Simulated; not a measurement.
# MnSi (P2_13): from the listed cell to zero pressure

Aim: the volume at which the pressure of MnSi (P2_13) vanishes.

The COD entry's cell or inner coordinates are ideal or old and differ from later refinements, so a difference from it is no clean test against experiment.

Computed with an electronic-structure code (DFT r²SCAN, scalar-relativistic, plane waves, PAW, unless a step's input says otherwise).

4 further runs of the same task are left out: 4 set aside as unsound or not needed.

## Step 1: Starting point

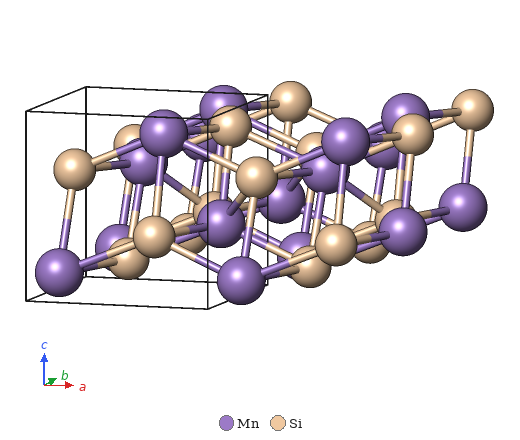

The starting structure, seen slightly off an axis (manganese light purple, silicon light orange). 2×2×1 cells are drawn.

As a file:

```xyz
8
Lattice="4.5480 0.0000 0.0000 0.0000 4.5480 0.0000 0.0000 0.0000 4.5480" Properties=species:S:1:pos:R:3 pbc="T T T"
Mn    0.6276    0.6276    0.6276
Mn    1.6464    3.9204    2.9016
Mn    2.9016    1.6464    3.9204
Mn    3.9204    2.9016    1.6464
Si    3.8476    3.8476    3.8476
Si    2.9744    0.7004    1.5736
Si    1.5736    2.9744    0.7004
Si    0.7004    1.5736    2.9744
```

The moments start at Mn 3.50 μB.

## Step 2: First run, at the start cell

Contents of input.yaml:

```yaml
crystal:
  lattice:
    - [4.548, 0.0, 0.0]
    - [0.0, 4.548, 0.0]
    - [0.0, 0.0, 4.548]
  atoms:
    - { symbol: Mn, position: [0.138, 0.138, 0.138], spin: 3.5 }
    - { symbol: Mn, position: [0.362, 0.862, 0.638], spin: 3.5 }
    - { symbol: Mn, position: [0.638, 0.362, 0.862], spin: 3.5 }
    - { symbol: Mn, position: [0.862, 0.638, 0.362], spin: 3.5 }
    - { symbol: Si, position: [0.846, 0.846, 0.846] }
    - { symbol: Si, position: [0.654, 0.154, 0.346] }
    - { symbol: Si, position: [0.346, 0.654, 0.154] }
    - { symbol: Si, position: [0.154, 0.346, 0.654] }
basis:
  ecutwfc: 420
  ecutrho_ratio: 4
kpoints:
  mp_grid: { grid: [4, 4, 4] }
hamiltonian:
  xc: pbe
scf:
  occupations: { method: gaussian, width: 0.05 }
output:
  forces: true
  stress: true
  eigenvalues: true
  populations: true
magnetization:
  spin_polarized: true
relax:
  f_tol: 0.03
  max_steps: 60
  cell: { stress_tol: 0.3 }
```

Started as:

```sh
> dft run input.yaml --threads 4 --pin off --max-ram 10240MiB --backend cpu --events-out ev --progress --plain --runs-dir out
```

What it wrote:

```text
Warning: RAYON_NUM_THREADS=4 ignored (pool sized by the plan → 4); use --threads N
Engine: dft, aarch64-unknown-linux-gnu
Pseudopotentials: kind: paw
Pseudopotential: Mn, paw, valence charge 15, recommended cutoff 420 eV (normal), Mn.paw
Pseudopotential: Si, paw, valence charge 4, recommended cutoff 420 eV (normal), Si.paw
Functional definition: PBE
  parameter kappa = 0.804
  parameter beta = 0.06672455060314922
  exchange = pbe_x(kappa = kappa, mu = beta*pi^2/3)
  correlation = pbe_c(beta = beta)
Crystal: 8 atoms, lattice volume = 94.072 Å³
Basis set: ecut = 420 eV, 1839 PW (Γ), exchange–correlation on 64×64×64 points (8 copies of the dense FFT grid, shifted against one another)
Bands: 54, of which v1, the nominal top of the filled ones, is band 38 counted from 1 (37 counted from 0)
Symmetry: 12 space group operations
Space group: P213 (ITA 198), of the structure as read, at distance tolerance 4.5e-5 Å
Magnetic group: BNS 198.9 (UNI 1511), of the structure as read, at distance tolerance 4.5e-5 Å
k-points: 11 of 64 (time reversal used)
Non-local potential: Mn, projectors of the file, l = 0: 3, l = 1: 2, l = 2: 3, l = 3: 1
Non-local potential: Si, projectors of the file, l = 0: 2, l = 1: 2, l = 2: 2
PAW form: soft (Blöchl's): semilocal exchange-correlation on the pseudo side does not see the compensation charge
PAW one-centre angular grid: Mn, 590 points (default); XC on 64 Gauss nodes
PAW one-centre angular grid: Si, 110 points (default); XC on 64 Gauss nodes
Initial density: superposition of atomic densities (chi_scale 0.1, normalization cell)
Starting moments: Σ|m| = 14 μB on 4 of 8 sites
Initial wavefunctions: pseudopotential atomic-orbital guess
Functional: x = pbe(κ = 0.804, μ = 0.2195149727645171), c = pbe(β = 0.06672455060314922)
SCF iter   1: F=—  HF=-18137.328064 eV  |F-HF|=—  |Δ(HF+E_count)|=         —  Δρ=9.26e-2 (↑9.26e-2 ↓3.35e-2)  dr2=5.30e0  dr2_m=2.68e0  M=9.060 μB ∫|m|=10.996 μB  β_m=0.30  ethr=3.10e-3  ⟨swp⟩=7.3  Hψ=4750  notcnv=0  defer=1
Mixer restart at iter 1: flushing history
preconditioner: auto → Kerker (q_TF=auto, 2.633 Å⁻¹)  [metal: Δε(μ)=0.032 eV  Ē_g=8.081 eV  σ=0.050 eV  W_gap=0.34  n_scr=26 (ndim 8)  ℏωp=25.4 eV  f_vac=0.000  D(μ)=4.17/eV (n_scr^D=32)]
spin=Collinear: Kerker preconditioning applied to the charge; magnetization (m = ρ↑ − ρ↓) channel mixes plain (no charge-response kernel on spin).
SCF iter   2: F=—  HF=-18136.010024 eV  |F-HF|=—  |Δ(HF+E_count)|=    1.32e0  Δρ=4.39e-2 (↑4.39e-2 ↓3.72e-2)  dr2=7.49e-1  dr2_m=1.24e0  M=8.893 μB ∫|m|=10.921 μB  β_m=0.42  ethr=3.10e-3  ⟨swp⟩=2.5  Hψ=2036  notcnv=0  defer=122
preconditioner: auto → Resta (q_TF=auto, 2.633 Å⁻¹)  ε∞=11.7  [insulator: Δε(μ)=0.068 eV  Ē_g=7.773 eV  σ=0.050 eV  W_gap=0.56  n_scr=26 (ndim 8)  ℏωp=25.4 eV  f_vac=0.000  D(μ)=3.60/eV (n_scr^D=26)  ε∞_Penn≈11.7]
spin=Collinear: Resta preconditioning applied to the charge; magnetization (m = ρ↑ − ρ↓) channel mixes plain (no charge-response kernel on spin).
SCF iter   3: F=—  HF=-18139.273023 eV  |F-HF|=—  |Δ(HF+E_count)|=    3.26e0  Δρ=3.47e-2 (↑2.36e-2 ↓3.47e-2)  dr2=6.70e-1  dr2_m=6.51e-1  M=8.398 μB ∫|m|=10.358 μB  β_m=0.36  ethr=9.86e-4  ⟨swp⟩=2.0  Hψ=1410  notcnv=0  defer=122
SCF iter   4: F=—  HF=-18141.337324 eV  |F-HF|=—  |Δ(HF+E_count)|=    2.06e0  Δρ=2.03e-2 (↑1.70e-2 ↓2.03e-2)  dr2=2.03e-1  dr2_m=2.77e-1  M=7.990 μB ∫|m|=9.653 μB  β_m=0.76  ethr=8.82e-4  ⟨swp⟩=2.9  Hψ=1933  notcnv=0  defer=122
SCF iter   5: F=—  HF=-18143.079986 eV  |F-HF|=—  |Δ(HF+E_count)|=         —  Δρ=8.20e-2 (↑8.20e-2 ↓6.53e-2)  dr2=2.41e-1  dr2_m=4.57e0  M=4.012 μB ∫|m|=5.078 μB  β_m=1.00  ethr=2.68e-4  ⟨swp⟩=3.0  Hψ=2279  notcnv=0  defer=128
Mixer restart at iter 5: flushing history
SCF iter   6: F=—  HF=-18142.330231 eV  |F-HF|=—  |Δ(HF+E_count)|=   7.50e-1  Δρ=1.19e-2 (↑5.54e-3 ↓1.19e-2)  dr2=1.69e-1  dr2_m=1.10e-2  M=4.031 μB ∫|m|=4.828 μB  β_m=0.76  ethr=6.58e-5  ⟨swp⟩=3.7  Hψ=2642  notcnv=0  defer=128
SCF iter   7: F=—  HF=-18142.323587 eV  |F-HF|=—  |Δ(HF+E_count)|=   6.64e-3  Δρ=1.38e-2 (↑1.38e-2 ↓6.03e-3)  dr2=2.81e-1  dr2_m=1.32e-2  M=4.000 μB ∫|m|=4.689 μB  β_m=0.58  ethr=6.58e-5  ⟨swp⟩=3.0  Hψ=2573  notcnv=0  defer=131
SCF iter   8: F=—  HF=-18142.265010 eV  |F-HF|=—  |Δ(HF+E_count)|=   5.86e-2  Δρ=2.95e-3 (↑2.95e-3 ↓1.98e-3)  dr2=2.16e-3  dr2_m=4.93e-3  M=4.000 μB ∫|m|=4.709 μB  β_m=0.79  ethr=6.58e-5  ⟨swp⟩=2.9  Hψ=2388  notcnv=0  defer=140
SCF iter   9: F=—  HF=-18142.265352 eV  |F-HF|=—  |Δ(HF+E_count)|=   3.43e-4  Δρ=1.12e-3 (↑1.12e-3 ↓1.85e-4)  dr2=1.16e-3  dr2_m=2.43e-4  M=4.000 μB ∫|m|=4.662 μB  β_m=0.80  ethr=2.84e-6  ⟨swp⟩=2.0  Hψ=1978  notcnv=0  defer=140
SCF iter  10: F=—  HF=-18142.265406 eV  |F-HF|=—  |Δ(HF+E_count)|=   5.39e-5  Δρ=1.49e-4 (↑1.49e-4 ↓1.40e-4)  dr2=6.92e-5  dr2_m=9.78e-8  M=4.000 μB ∫|m|=4.667 μB  β_m=0.88  ethr=1.52e-6  ⟨swp⟩=2.0  Hψ=1447  notcnv=0  defer=140
SCF iter  11: F=—  HF=-18142.265375 eV  |F-HF|=—  |Δ(HF+E_count)|=   3.16e-5  Δρ=2.29e-5 (↑2.29e-5 ↓1.49e-5)  dr2=1.22e-7  dr2_m=2.62e-7  M=4.000 μB ∫|m|=4.666 μB  β_m=0.94  ethr=9.11e-8  ⟨swp⟩=2.1  Hψ=1575  notcnv=0  defer=140
SCF iter  12: F=—  HF=-18142.265375 eV  |F-HF|=—  |Δ(HF+E_count)|=   1.32e-7  Δρ=1.61e-6 (↑1.47e-6 ↓1.61e-6)  dr2=3.12e-9  dr2_m=8.02e-10  M=4.000 μB ∫|m|=4.666 μB  β_m=0.97  ethr=1.60e-10  ⟨swp⟩=2.3  Hψ=1872  notcnv=0  defer=140
SCF iter  13: F=-18142.265375 eV  HF=-18142.265375 eV  |F-HF|=8.37e-11  |Δ(HF+E_count)|=   1.13e-9  Δρ=4.21e-7 (↑4.21e-7 ↓3.49e-7)  dr2=1.66e-10  dr2_m=3.73e-11  M=4.000 μB ∫|m|=4.666 μB  ethr=4.10e-12  ⟨swp⟩=7.8  Hψ=4713  notcnv=0
SCF 1 converged in 13 iterations: F = -18142.265375 eV  dr2 = 1.66e-10
relax step   1: F+E_penalty+E_count = -18142.26537479 eV  Δ(F+E_penalty+E_count) = +0.000e0 eV  max|allowed force component| = 1.428e-1 eV/Å  Δτ_max = 0.0000 Å  P = -4.393 GPa  Ω = 94.072 Å³  (13 SCF iters, dr2 threshold 1.00e-7 eV, accepted)
[... 17 lines left out ...]
relax step   2: F+E_penalty+E_count = -18142.29372093 eV  Δ(F+E_penalty+E_count) = -2.835e-2 eV  max|allowed force component| = 6.902e-2 eV/Å  Δτ_max = 0.0056 Å  P = -1.481 GPa  Ω = 92.806 Å³  energy of the carried Pulay correction = +3.600e-4 eV  (9 SCF iters, dr2 threshold 8.00e-7 eV, accepted)
[... 13 lines left out ...]
relax step   3: F+E_penalty+E_count = -18142.29828033 eV  Δ(F+E_penalty+E_count) = -4.559e-3 eV  max|allowed force component| = 4.115e-3 eV/Å  Δτ_max = 0.0063 Å  P = +0.088 GPa  Ω = 92.204 Å³  energy of the carried Pulay correction = +5.331e-4 eV  (7 SCF iters, dr2 threshold 8.00e-7 eV, accepted)
[... 12 lines left out ...]
relax step   4: F+E_penalty+E_count = -18142.29778249 eV  Δ(F+E_penalty+E_count) = +4.978e-4 eV  max|allowed force component| = 4.088e-3 eV/Å  Δτ_max = 0.0000 Å  P = +0.085 GPa  Ω = 92.204 Å³  stress off target by 8.46e-2 GPa  SCF on the basis re-selected at this cell (its energy is not comparable with the rows above)  (7 SCF iters)
basis re-selected at this cell: Δ(F+E_penalty+E_count) = +4.978e-4 eV, ΔP = -0.004 GPa vs the last step (what re-selecting the basis moved, of the pressure what is left beyond the Pulay correction that the steps carried, after the strain that the cell walked since its last selection, with what the two solves' SCF thresholds leave and, on support functions, any second-order correction that the steps lacked; it is no measure of the basis error at this ecutwfc). This SCF's stress stands 8.46e-2 GPa from its target on what of the cell is left free (relax.cell.stress_tol is 3.00e-1 GPa) and its largest allowed force component is 4.09e-3 eV/Å (relax.f_tol is 3.00e-2 eV/Å): within both
an SCF from ferrimagnetic starting moments (-3.50, 3.50, 3.50, 3.50, 0.00, 0.00, 0.00, 0.00 Bohr magnetons, atom by atom) was not made, so that it is not known whether that order lies lower: the deck asks for what bars it, or types moments that do (magnetization.spin_polarized, in the input reference, names some of the keys), or the run goes by scf.lower_state_search: light, the default, which as a rule tries one only behind a close that has lost an order of both signs, or on which an open d or half-filled 4f shell of a PAW file has lost a moment that was set nearer to Hund's than to what is left; or, under a Hubbard U, one that names an f shell that the input leaves bare beside given moments, or a larger moment for a shell of low spin that is given one. standard, with a start from the atoms, tries one behind each close (in a relaxation, ahead of its steps or at their end). To set out from that order, type those moments (crystal.atoms[].spin; where shells were raised to Hund's moment, beside crystal.symmetry.detect: false) under scf.lower_state_search: light. The bands of the close that named these starting moments, or of the one ahead of a search that led to it (under cold or Methfessel-Paxton smearing those of the Gaussian ahead of it) read a cost of +241.36 meV for the turn to them, carried on from a small turn (+241.36 by the pairs of d shells alone)
SCF converged after 7 iterations
Magnetization: 3.9999 μB (39.9999 up, 36.0001 down)
Absolute magnetization: 4.6162 μB (∫|ρ↑−ρ↓|, with the PAW one-centre terms)
Spin contamination: 0.0678 ħ² per cell (⟨S²⟩ above its minimum at these occupations)
Per-site moments (μB) at R_I (Å): [(1.00645430914301, 0.9396066751783004), (1.00645430914301, 0.9396066751783004), (1.0064543091430114, 0.9396066751783004), (1.0064543091430107, 0.9396066751783004), (-0.03855900876825591, 0.9396066751783004), (-0.038559008768256076, 0.9396066751783004), (-0.03855900876825591, 0.9396066751783004), (-0.03855900876825568, 0.9396066751783004)]
Free energy (F): -18142.297782 eV
Harris-Foulkes:  -18142.297782 eV  (|F-HF|=7.93e-10)
Internal energy: -18142.292937 eV  (E = F + TS)
E sigma→0 (E₀):  -18142.295360 eV
Entropy (-TS):   -0.004845 eV (-0.606 meV/atom)
Fermi energy:    16.175395 eV
--- Per-component energies (eV) ---
  E_band       = -717.874277
  E_kinetic    = 1419.998505
  E_local      = -8535.884945  (includes V_loc(G=0)·N_el)
  E_nonlocal   = 1052.007758
  E_hartree    = 3667.401955
  E_xc         = -692.380849
  E_vxc        = -792.049122  (∫ρ·V_xc dr)
  E_paw        = -7245.342622  (= ΣΔE_a)
  E_vpaw       = -1196.753933  (= ΣTr[D̂ρ^β])
  E_aug_tail   = -0.000012  (compensation charges beyond the density's cutoff)
  E_ewald      = -7808.092726
  E_smearing   = -0.004845  (= −TS)
  E_closure    = 0.000000  (closes the sum)
  Σ components = -18142.297782   (vs F -18142.297782, Δ=0.00e0)
--- Forces (eV/Å), atoms counted from 1 ---
  atom   1  Mn     0.00024206     0.00024206     0.00024206
  atom   2  Mn    -0.00024206    -0.00024206     0.00024206
  atom   3  Mn     0.00024206    -0.00024206    -0.00024206
  atom   4  Mn    -0.00024206     0.00024206    -0.00024206
  atom   5  Si    -0.00408777    -0.00408777    -0.00408777
  atom   6  Si     0.00408777     0.00408777    -0.00408777
  atom   7  Si    -0.00408777     0.00408777     0.00408777
  atom   8  Si     0.00408777    -0.00408777     0.00408777
  max |Σ_I F_I| component: 9.19e-17 eV/Å
--- Stress (GPa, compression-positive) ---
        0.084563      -0.000000      -0.000000
       -0.000000       0.084563      -0.000000
       -0.000000      -0.000000       0.084563
  P = ⅓ Tr σ = 0.0846 GPa (0.846 kbar)
--- Band table (eV; the first three rows and the last of 22) ---
  k-point 0 ↑: bands = ["-63.4407", "-63.4141", "-63.4141", "-63.4141", "-32.3016", "-32.3016", "-32.3016", "-32.2271", "-32.2271", "-32.2189", "-32.2189", "-32.2189", "-32.1189", "-32.1189", "-32.1189", "-32.0548", "3.1754", "8.2350", "8.2350", "8.2350", "11.1542", "11.1542", "11.1542", "12.5170", "12.5170", "12.5170", "13.0552", "13.3372", "13.3372", "13.6058", "13.6058", "13.6058", "14.1419", "14.1419", "14.1419", "15.6948", "15.6948", "15.6948", "15.7529", "15.7529", "16.8517", "16.8517", "16.8517", "19.0751", "19.0751", "19.0751", "19.8047", "19.8047", "20.2538", "20.2538", "20.2538", "21.7499", "22.9685", "22.9685"]
[... 3 lines left out ...]
--- Relaxed structure (3 steps of the walk, 3 accepted, 1 SCFs on fresh bases) ---
  F+E_penalty+E_count = -18142.29778249 eV   max|allowed force component| = 4.088e-3 eV/Å   (the final SCF, on the basis selected at the relaxed cell)
  cell:  # Å, volume = 92.2037 Å³
    - [4.5176865504923525, -5.456801509097168e-34, 4.81482486096809e-34]
    - [-4.975319023000359e-34, 4.5176865504923525, 4.81482486096809e-35]
    - [3.5308715647099323e-34, 4.81482486096809e-35, 4.5176865504923525]
  atoms:
    - { symbol: Mn, position: [0.1364919281441596, 0.1364919281441596, 0.1364919281441596] }
    - { symbol: Mn, position: [0.36350807185584033, 0.8635080718558403, 0.6364919281441596] }
    - { symbol: Mn, position: [0.6364919281441596, 0.36350807185584033, 0.8635080718558403] }
    - { symbol: Mn, position: [0.8635080718558403, 0.6364919281441596, 0.36350807185584033] }
    - { symbol: Si, position: [0.8453897747375526, 0.8453897747375526, 0.8453897747375526] }
    - { symbol: Si, position: [0.6546102252624474, 0.15461022526244741, 0.34538977473755256] }
    - { symbol: Si, position: [0.34538977473755256, 0.6546102252624474, 0.15461022526244741] }
    - { symbol: Si, position: [0.15461022526244741, 0.34538977473755256, 0.6546102252624474] }
--- Löwdin populations: 8 sites ---
  site symbol       q [e]    m [muB]
     0     Mn     14.6788     1.0977
     1     Mn     14.6788     1.0977
     2     Mn     14.6788     1.0977
     3     Mn     14.6788     1.0977
     4     Si      4.0843    -0.0965
     5     Si      4.0843    -0.0965
     6     Si      4.0843    -0.0965
     7     Si      4.0843    -0.0965
  spilling = 0.012466 (of n_electrons = 76.000000)
```

It took 17 s on 4 threads of Arm Neoverse V1, shared host; peak memory 0.46 GiB.

How the relaxation went:

| step | energy from step 1 (meV/atom) | largest force component (eV/Å) | pressure (GPa) | volume (Å³/atom) |
| --- | --- | --- | --- | --- |
| 1 | 0.0 | 0.143 | -4.39 | 11.759 |
| 2 | -3.5 | 0.069 | -1.48 | 11.601 |
| 3 | -4.1 | 0.004 | 0.09 | 11.525 |
| 4 | -4.1 | 0.004 | 0.08 | 11.525 |

Step 1 is the start. Step 4 repeats the geometry before it on a plane-wave basis chosen anew for the final cell, which shifts the energy by +0.1 meV/atom. The run keeps the 12 symmetry operations that it found, so it can't reach a distortion that breaks them.

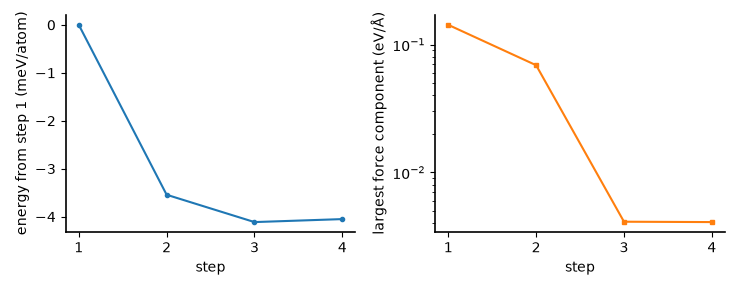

Energy (left) and largest force (right) by step.

This gives: volume 11.525 Å³/atom, pressure 0.08 GPa, no gap, moments in the atoms' spheres Mn 1.01 μB.

[end of part 1 of 4]
